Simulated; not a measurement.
# Run report: GaN, geometry relaxation

- system: GaN (4 atoms in the cell)
- method: DFT LDA, scalar-relativistic, plane waves, PAW, no spin polarisation

The structure derives from an entry of the Crystallography Open Database. It belongs to a series of runs on one base structure; here: cell and atoms relaxed tightly for response.

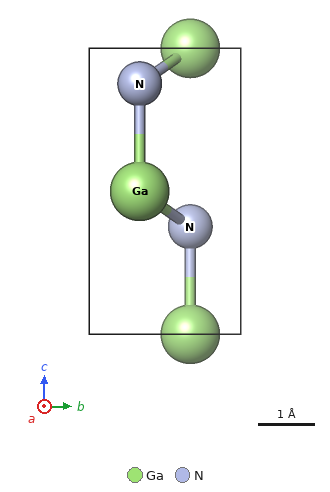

*The input geometry (ball-and-stick view of the cell of the calculation, along the a axis).*

Near neighbours in the crystal (not all of them lie inside the picture): Ga has 4 N at 1.93 Å; N has 4 Ga at 1.93 Å.

### Input file
```yaml
crystal:
  lattice:
    - [3.1518084869, 0.0, 0.0]
    - [-1.5759042435, 2.7295462175, 0.0]
    - [0.0, 0.0, 5.1384146329]
  atoms:
    - { symbol: Ga, position: [0.3333333333, 0.6666666667, -0.0007033891] }
    - { symbol: Ga, position: [0.6666666667, 0.3333333333, 0.4992966109] }
    - { symbol: "N", position: [0.3333333333, 0.6666666667, 0.3757033891] }
    - { symbol: "N", position: [0.6666666667, 0.3333333333, 0.8757033891] }
basis:
  ecutwfc: 420
kpoints:
  mp_grid: { grid: [12, 12, 6] }
hamiltonian:
  xc: lda
scf:
  occupations: { method: fixed }
output:
  forces: true
  stress: true
  eigenvalues: true
relax:
  adjacent_minimum: "off"
  f_tol: 0.001
  max_steps: 60
  cell: { stress_tol: 0.01 }
```

Run on 1 thread of Arm Neoverse V1, 24 GiB of memory available, shared host.

Run as:
```bash
dft run input.yaml --threads 1 --pin off --max-ram 3072MiB --backend cpu --events-out ev --progress --plain --runs-dir out
```

### The program's output
```
Engine: dft, aarch64-unknown-linux-gnu
Pseudopotentials: kind: paw
Pseudopotential: Ga, paw, valence charge 13, recommended cutoff 420 eV (normal), Ga.paw
Pseudopotential: N, paw, valence charge 5, recommended cutoff 420 eV (normal), N.paw
Functional definition: SPW92
  exchange = slater_x
  correlation = pw_c
Crystal: 4 atoms, lattice volume = 44.206 Å³
Basis set: ecut = 420 eV, 845 PW (Γ)
Bands: 22, of which v1, the nominal top of the filled ones, is band 18 counted from 1 (17 counted from 0)
Symmetry: 12 space group operations
Space group: P63mc (ITA 186), of the structure as read, at distance tolerance 3.5e-5 Å
k-points: 76 of 864 (time reversal used)
Non-local potential: Ga, projectors of the file, l = 0: 2, l = 1: 2, l = 2: 3, l = 3: 1
Non-local potential: N, projectors of the file, l = 0: 2, l = 1: 2, l = 2: 1
PAW form: soft (Blöchl's): semilocal exchange-correlation on the pseudo side does not see the compensation charge
PAW frozen core: Ga, regenerated for the run's functional, and the local potential with it (the file was generated under x = pbe(κ = 0.804, μ = 0.2195149727645171), c = pbe(β = 0.06672455060314922))
PAW frozen core: N, regenerated for the run's functional, and the local potential with it (the file was generated under x = pbe(κ = 0.804, μ = 0.2195149727645171), c = pbe(β = 0.06672455060314922))
PAW one-centre angular grid: Ga, 590 points (default); XC on 64 Gauss nodes
PAW one-centre angular grid: N, 110 points (default); XC on 64 Gauss nodes
Initial density: superposition of atomic densities (neutral atoms: chi_scale 0, normalization atom), corrected by the library's trained network
Initial wavefunctions: pseudopotential atomic-orbital guess
Functional: x = slater, c = lda
SCF iter   1: F=—  HF=-8164.211964 eV  |F-HF|=—  |Δ(HF+E_count)|=         —  Δρ=1.35e-2  dr2=7.57e-2  ethr=1.77e-3  ⟨swp⟩=4.5  Hψ=5985  notcnv=0  defer=89
preconditioner: auto → Resta (q_TF=auto, 2.637 Å⁻¹)  ε∞=5.0  [insulator: Δε(μ)=2.026 eV  Ē_g=16.714 eV  n_scr=22 (ndim 8)  ℏωp=33.5 eV  f_vac=0.006  ε∞_Penn≈5.0]
SCF iter   2: F=—  HF=-8164.190460 eV  |F-HF|=—  |Δ(HF+E_count)|=   2.15e-2  Δρ=3.63e-3  dr2=3.43e-3  ethr=2.10e-4  ⟨swp⟩=2.4  Hψ=3127  notcnv=0  defer=149
SCF iter   3: F=—  HF=-8164.189516 eV  |F-HF|=—  |Δ(HF+E_count)|=   9.44e-4  Δρ=1.62e-3  dr2=5.39e-4  ethr=9.53e-6  ⟨swp⟩=2.0  Hψ=1953  notcnv=0  defer=149
SCF iter   4: F=—  HF=-8164.189335 eV  |F-HF|=—  |Δ(HF+E_count)|=   1.82e-4  Δρ=1.54e-4  dr2=5.87e-6  ethr=1.50e-6  ⟨swp⟩=2.6  Hψ=3029  notcnv=0  defer=140
SCF iter   5: F=—  HF=-8164.189336 eV  |F-HF|=—  |Δ(HF+E_count)|=   1.06e-6  Δρ=6.61e-5  dr2=1.36e-6  ethr=1.63e-8  ⟨swp⟩=2.0  Hψ=3030  notcnv=0
SCF iter   6: F=—  HF=-8164.189335 eV  |F-HF|=—  |Δ(HF+E_count)|=   4.30e-7  Δρ=2.79e-5  dr2=2.61e-7  ethr=3.78e-9  ⟨swp⟩=2.0  Hψ=2449  notcnv=0
SCF iter   7: F=-8164.189335 eV  HF=-8164.189335 eV  |F-HF|=1.11e-8  |Δ(HF+E_count)|=   6.30e-8  Δρ=5.70e-6  dr2=1.21e-8  ethr=2.78e-10  ⟨swp⟩=5.8  Hψ=7788  notcnv=0
SCF 1 converged in 7 iterations: F = -8164.189335 eV  dr2 = 1.21e-8
  greatest PAW one-centre occupation: 0.996 electrons in one spin orbital (limit 2), on the Ga atom at site 0 (counted from 0), in its partial waves of l = 2
relax step   1: F+E_penalty+E_count = -8164.18933519 eV  Δ(F+E_penalty+E_count) = +0.000e0 eV  max|allowed force component| = 3.654e-5 eV/Å  Δτ_max = 0.0000 Å  P = -0.004 GPa  Ω = 44.206 Å³  (7 SCF iters, dr2 threshold 1.00e-7 eV, accepted)
Initial density: handed on by an earlier stage of this run
Initial wavefunctions: pseudopotential atomic-orbital guess (no wavefunctions were taken with the density)
iter 1 solved again at ethr=2.76e-8 eV; its pass at ethr=3.10e-3 eV (dr2=9.95e-6 eV) is discarded
SCF iter   1: F=—  HF=-8164.189336 eV  |F-HF|=—  |Δ(HF+E_count)|=         —  Δρ=5.70e-6  dr2=1.22e-8  ethr=2.76e-8  ⟨swp⟩=3.1  Hψ=10960  notcnv=0  defer=146
preconditioner: auto → Resta (q_TF=auto, 2.637 Å⁻¹)  ε∞=5.0  [insulator: Δε(μ)=2.129 eV  Ē_g=16.735 eV  n_scr=22 (ndim 8)  ℏωp=33.5 eV  f_vac=0.006  ε∞_Penn≈5.0]
SCF iter   2: F=—  HF=-8164.189335 eV  |F-HF|=—  |Δ(HF+E_count)|=   6.73e-7  Δρ=3.69e-6  dr2=4.64e-9  ethr=3.39e-11  ⟨swp⟩=2.0  Hψ=3027  notcnv=0  defer=11
SCF iter   3: F=—  HF=-8164.189335 eV  |F-HF|=—  |Δ(HF+E_count)|=  3.55e-10  Δρ=2.17e-6  dr2=1.91e-9  ethr=1.29e-11  ⟨swp⟩=2.0  Hψ=2540  notcnv=0  defer=11
SCF iter   4: F=—  HF=-8164.189335 eV  |F-HF|=—  |Δ(HF+E_count)|=  3.75e-10  Δρ=2.55e-7  dr2=2.22e-11  ethr=5.29e-12  ⟨swp⟩=1.1  Hψ=1708  notcnv=0  defer=11
SCF iter   5: F=—  HF=-8164.189335 eV  |F-HF|=—  |Δ(HF+E_count)|=  6.37e-12  Δρ=1.23e-7  dr2=5.95e-12  ethr=1.00e-12  ⟨swp⟩=1.0  Hψ=1672  notcnv=0  defer=11
SCF iter   6: F=-8164.189335 eV  HF=-8164.189335 eV  |F-HF|=9.09e-13  |Δ(HF+E_count)|=  3.64e-12  Δρ=2.00e-8  dr2=1.44e-13  ethr=1.00e-12  ⟨swp⟩=6.8  Hψ=8273  notcnv=0
SCF 2 converged in 6 iterations: F = -8164.189335 eV  dr2 = 1.44e-13
  greatest PAW one-centre occupation: 0.996 electrons in one spin orbital (limit 2), on the Ga atom at site 1 (counted from 0), in its partial waves of l = 2
relax step   2: F+E_penalty+E_count = -8164.18933520 eV  Δ(F+E_penalty+E_count) = -8.527e-9 eV  max|allowed force component| = 3.849e-5 eV/Å  Δτ_max = 0.0000 Å  P = -0.004 GPa  Ω = 44.206 Å³  stress off target by 5.43e-3 GPa  SCF on the basis re-selected at this cell (its energy is not comparable with the rows above)  (6 SCF iters)
```

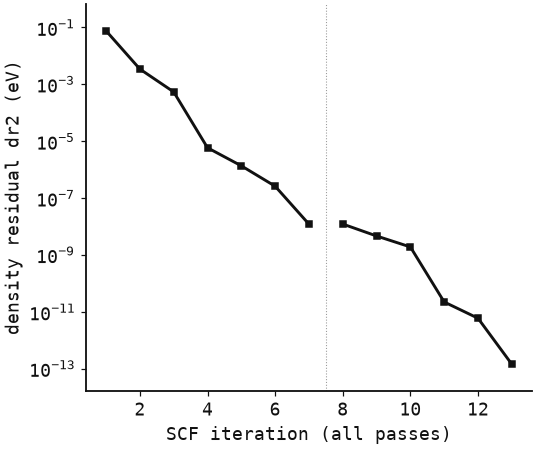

*Convergence of the self-consistent field: density residual dr2 against the SCF iteration. The dotted lines part the SCF passes of the relaxation: geometry steps, rejected trials and re-solves on a re-selected basis.*

The passes take 7 and 6 iterations.

```
basis re-selected at this cell: Δ(F+E_penalty+E_count) = -8.527e-9 eV, ΔP = +0.000 GPa vs the last step (what re-selecting the basis moved, of the pressure what is left beyond the Pulay correction that the steps carried, after the strain that the cell walked since its last selection, with what the two solves' SCF thresholds leave and, on support functions, any second-order correction that the steps lacked; it is no measure of the basis error at this ecutwfc). This SCF's stress stands 5.43e-3 GPa from its target on what of the cell is left free (relax.cell.stress_tol is 1.00e-2 GPa) and its largest allowed force component is 3.85e-5 eV/Å (relax.f_tol is 1.00e-3 eV/Å): within both
SCF converged after 6 iterations
Free energy (F): -8164.189335 eV
Harris-Foulkes:  -8164.189335 eV  (|F-HF|=9.09e-13)
Internal energy: -8164.189335 eV  (E = F + TS)
E sigma→0 (E₀):  -8164.189335 eV
Fermi energy:    9.839373 eV
--- Per-component energies (eV) ---
  E_band       = -8.937673
  E_kinetic    = 496.114426
  E_local      = -3859.073760  (includes V_loc(G=0)·N_el)
  E_nonlocal   = 955.469109
  E_hartree    = 1774.930909
  E_xc         = -256.475900
  E_vxc        = -269.441277  (∫ρ·V_xc dr)
  E_paw        = -4070.212790  (= ΣΔE_a)
  E_vpaw       = -881.868024  (= ΣTr[D̂ρ^β])
  E_aug_tail   = 0.000032  (compensation charges beyond the density's cutoff)
  E_ewald      = -3208.558410
  E_core_change = 3.617048  (= ΣΔE_core)
  E_smearing   = -0.000000  (= −TS)
  E_closure    = -0.000000  (closes the sum)
  Σ components = -8164.189335   (vs F -8164.189335, Δ=0.00e0)
--- Forces (eV/Å), atoms counted from 1 ---
  atom   1  Ga     0.00000000     0.00000000    -0.00003808
  atom   2  Ga     0.00000000    -0.00000000    -0.00003808
  atom   3  N     -0.00000000     0.00000000     0.00003890
  atom   4  N      0.00000000     0.00000000     0.00003890
  max |Σ_I F_I| component: 1.65e-6 eV/Å
--- Stress (GPa, compression-positive) ---
       -0.005430       0.000000       0.000000
        0.000000      -0.005430       0.000000
        0.000000       0.000000       0.000160
  P = ⅓ Tr σ = -0.0036 GPa (-0.036 kbar)
--- Band table (eV; the first three rows and the last of 76) ---
  k-point 0: bands = ["-6.3061", "-5.3455", "-3.7870", "-3.7700", "-3.7700", "-3.7037", "-3.7037", "-3.4938", "-3.4938", "-3.3864", "-3.3864", "-2.0135", "2.4780", "8.7547", "8.7547", "9.7864", "9.8394", "9.8394", "11.9680", "14.2116", "19.0525", "19.7452"]
  k-point 1: bands = ["-6.2197", "-5.3757", "-3.7686", "-3.7686", "-3.7650", "-3.7108", "-3.7108", "-3.4839", "-3.4839", "-3.3911", "-3.3911", "-2.3381", "3.0340", "8.8242", "8.8242", "8.9933", "9.7630", "9.7630", "12.6172", "14.2681", "18.8588", "19.7783"]
  k-point 2: bands = ["-5.9895", "-5.4861", "-3.7620", "-3.7620", "-3.7284", "-3.7284", "-3.6707", "-3.4591", "-3.4591", "-3.4058", "-3.4058", "-2.9460", "4.3313", "7.5319", "9.0156", "9.0156", "9.5581", "9.5581", "13.5948", "14.3652", "18.4524", "18.8617"]
  k-point 75: bands = ["-5.1662", "-5.1662", "-3.6424", "-3.6424", "-3.6243", "-3.6243", "-3.4731", "-3.4731", "-3.4452", "-3.4452", "-1.5079", "-1.5079", "3.4465", "3.4465", "5.4200", "5.4200", "8.2746", "8.2746", "16.3253", "16.3253", "17.0945", "17.0945"]
--- Relaxed structure (1 steps of the walk, 1 accepted, 1 SCFs on fresh bases) ---
  F+E_penalty+E_count = -8164.18933520 eV   max|allowed force component| = 3.849e-5 eV/Å   (the final SCF, on the basis selected at the relaxed cell)
  cell:  # Å, volume = 44.2058 Å³
    - [3.1518084868891494, 2.8867506286276668e-11, 0.0]
    - [-1.5759042434695747, 2.7295462174949625, 0.0]
    - [0.0, 0.0, 5.1384146329]
  atoms:
    - { symbol: Ga, position: [0.33333333333333337, 0.6666666666666666, -0.0007033891000000002] }
    - { symbol: Ga, position: [0.6666666666666666, 0.3333333333333333, 0.4992966109000001] }
    - { symbol: N, position: [0.33333333333333337, 0.6666666666666666, 0.37570338910000006] }
    - { symbol: N, position: [0.6666666666666666, 0.3333333333333333, 0.8757033891000001] }
```

### Trajectory as extended XYZ (Å, eV, eV/Å), 2 frames, from step=1 to step=2
```
4
Lattice="3.1518 0.0000 0.0000 -1.5759 2.7295 0.0000 0.0000 0.0000 5.1384" Properties=species:S:1:pos:R:3:forces:R:3 step=1 energy=-8164.18934 pressure_GPa=-0.00
Ga    0.0000    1.8197   -0.0036    0.0000   0.0000   0.0000
Ga    1.5759    0.9098    2.5656    0.0000   0.0000   0.0000
N     0.0000    1.8197    1.9305    0.0000   0.0000   0.0000
N     1.5759    0.9098    4.4997    0.0000   0.0000   0.0000
4
Lattice="3.1518 0.0000 0.0000 -1.5759 2.7295 0.0000 0.0000 0.0000 5.1384" Properties=species:S:1:pos:R:3:forces:R:3 step=2 energy=-8164.18934 pressure_GPa=-0.00
Ga    0.0000    1.8197   -0.0036    0.0000   0.0000   0.0000
Ga    1.5759    0.9098    2.5656    0.0000   0.0000   0.0000
N     0.0000    1.8197    1.9305    0.0000   0.0000   0.0000
N     1.5759    0.9098    4.4997    0.0000   0.0000   0.0000
```

### Results in brief

```csv
quantity,value
outcome,converged
space group (tolerance 0.01 Å),P6₃mc (186)
electrons treated,36
free energy,−8164.1893 eV
Fermi energy,9.839 eV
gap on the k-point mesh,2.13 eV
pressure,0.00 GPa
final volume,44.21 Å³
largest force (length of the vector) at the end,under 0.001 eV/Å
final cell,"a = 3.152 Å, b = 3.152 Å, c = 5.138 Å, α = 90.00°, β = 90.00°, γ = 120.00°"
wall time,16 s
peak memory,0.34 GiB
```
